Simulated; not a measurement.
Consider ZrS3 (layers cut from the bulk crystal).

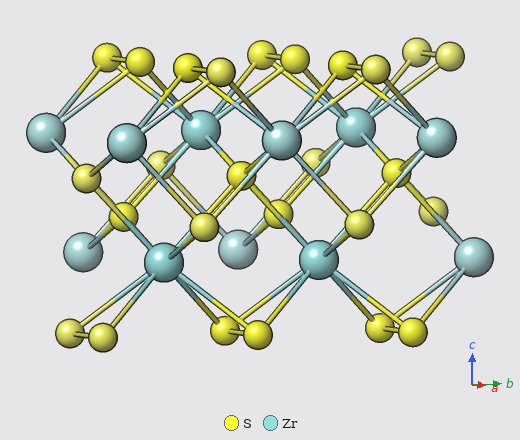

The structure (sulfur yellow, zirconium light teal). 1×2×1 cells are drawn. Some periodic images of atoms are drawn too.

The cell holds 8 atoms: 6 S and 2 Zr. Its edges and angles: a = 5.109 Å, b = 3.612 Å, c = 35.000 Å, α = 90.0°, β = 90.0°, γ = 90.0°. It derives from ZrS3. Vacuum lies along c.

```xyz
8
Lattice="5.1089 0.0000 0.0000 0.0000 3.6117 0.0000 0.0000 0.0000 35.0000" Properties=species:S:1:pos:R:3
S     4.4943    2.7088   14.5526
S     2.4086    2.7088   14.5532
Zr    3.4518    0.9029   16.1209
S     0.8973    0.9029   17.0082
S     3.4518    2.7088   17.9918
Zr    0.8973    2.7088   18.8791
S     1.9405    0.9029   20.4468
S     4.9636    0.9029   20.4474
```

The structure was relaxed with PBE-D3(BJ). At the settings of the band run the largest force is still 0.11 eV/Å. The runs that relaxed it are not among those shown.

Gaps computed with an electronic-structure code without a self-energy: PBE 1.09 eV, PBE+SOC 1.08 eV and HSE06 1.97 eV.

**Question.** What gap should G0W0 on PBE give (4×4×1 mesh, 442 empty bands, screening to 45 eV, PAW set soft_1 files)?

About 2.13 eV: on its mesh the run moves the gap from 1.09 eV by +1.05 eV. Among the scalar-relativistic levels given, HSE06 is nearest (−0.16 eV). Bands and cutoff are finite, so the gap is not at the basis limit. The miss can reach some tenths of an eV and take either sign; the mesh is an error of its own. The mesh in the plane is coarse for a sheet; gap and any exciton binding can still move on denser ones. The many-body steps are scalar-relativistic: spin-orbit coupling is not in them.

Measured cost of this study's runs, whether or not they are used above (ZrS3, 8 atoms, cutoff 420 eV), all on 4 threads of Arm Neoverse V2, shared host:

| run | level | k-mesh | empty bands | screening cutoff | frequencies | wall time |
| --- | --- | --- | --- | --- | --- | --- |
| SCF and bands | PBE | 4×6×1 | – | – | – | 15 s |
| G0W0 | PBE | 4×4×1 | 442 | 45 eV | contour deformation | 3.8 min |
| SCF and bands | HSE06 | 2×4×1 | – | – | – | 2.8 min |
| SCF and bands | PBE, spin-orbit | 4×6×1 | – | – | – | 2.3 min |

[Paths, hosts, dates, memory and timing lines, banners, echoed tables and standing remarks are left out of the program output.]

[Logs are printed without paths, hosts, clocks, repeated set-up lines and the standing remarks that a program may print on its own settings, such as how far it seeks lower states.]

[Runs of the session that timed out or met a known fault of the program may be left out.]

[Cells called generated may have been cut or substituted from an entry of the Crystallography Open Database or the Materials Project.]

[Hosts, paths, dates, database ids (printed as entryN), source tags and the programs' standing remarks are cut or masked in the printed files.]
